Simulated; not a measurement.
# Bands of CsSnI₃ along high-symmetry lines

CsSnI₃ (space group Pm3̄m, No. 221); a = 6.206 Å. These bands were computed with PBE (a plane-wave cutoff of 420 eV and 4 × 4 × 4 k-points). Dots are the computed points. Zero is the top of the valence band.

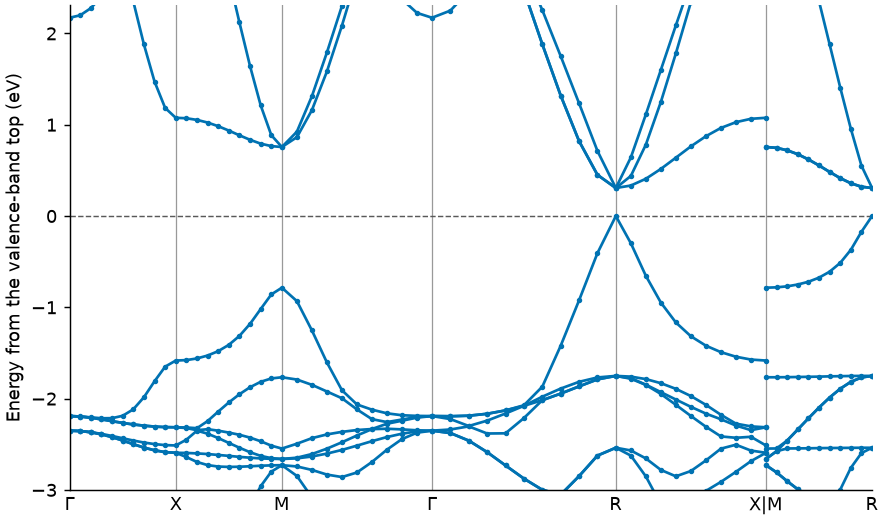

Both band edges lie at R on this path. The smallest gap on the path, 0.31 eV, is a vertical one to within 0.01 eV. No spin–orbit coupling is included, which for I and Sn changes the bands noticeably.

The run (SCF and bands, PBE, CsSnI3, 5 atoms, k-mesh 4×4×4, cutoff 420 eV) took 4.8 s on 4 threads of AMD EPYC 9R14 (Zen 4), shared host.
